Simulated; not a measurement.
# Li: vibrational heat capacity

Lithium (Li), cubic, space group Im3̄m (No. 229), with a = 3.439 Å. The phonons behind the curve were computed with PBE from force constants that density-functional perturbation theory gave on 6 × 6 × 6 wavevectors.

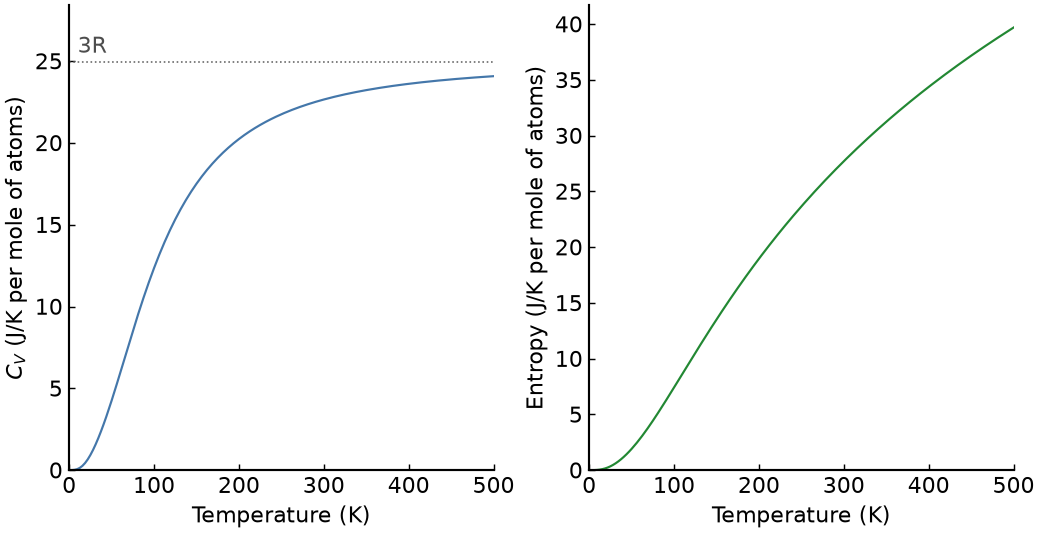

At 300 K the heat capacity is 22.6 J/K per mole of atoms, 91 % of the classical 3R = 24.9. Half of 3R is reached at 101 K and 90 % at 287 K. The highest phonon frequency is 330 cm⁻¹, which corresponds to 475 K: far below that temperature the stiffest modes are hardly excited. The vibrational entropy at 300 K is 27.7 J/K per mole of atoms. All of this is harmonic, at constant volume.

Run time: 1.7 min on 8 threads of Arm Neoverse V2, shared host (DFPT phonons and electron-phonon coupling, PBE, Li, 1 atom, k-mesh 12×12×12, cutoff 898 eV, q-mesh 6×6×6).
